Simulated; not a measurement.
# Lattice vibrations of GaN along high-symmetry lines

GaN (space group Fm3̄m, No. 225), with a = 4.181 Å. The phonons were computed with LDA by linear response on a 4 × 4 × 4 mesh of wavevectors (a plane-wave cutoff of 420 eV and 16 × 16 × 16 k-points), at the computed lattice constants. The density of states is smoothed a little.

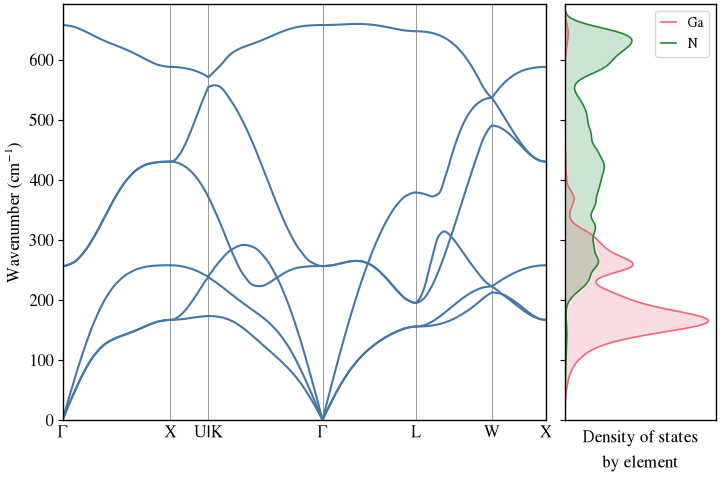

In the lowest 30 % of the frequency range Ga has 98 % of the density of states, in the highest quarter N has 97 %. Half of the modes lie below 279 cm⁻¹, and the density of states is highest near 165 cm⁻¹. The slopes of the acoustic branches next to Γ give speeds of sound towards X of 5.3 km/s for the two transverse waves and 7.7 km/s for the longitudinal one. With these modes the heat capacity at 300 K is 80 % of the Dulong–Petit value. Close to Γ the long-range electric field of the longitudinal optical vibrations matters: towards X the highest mode starts at 657 cm⁻¹, while without that field no zone-centre mode would lie above 256 cm⁻¹.

This is not the usual form of GaN, which has the space group P6₃mc.

The run (DFPT phonons, LDA, GaN, 2 atoms, k-mesh 16×16×16, cutoff 420 eV, q-mesh 4×4×4) took 5.8 min on 4 threads of Arm Neoverse N1, shared host.
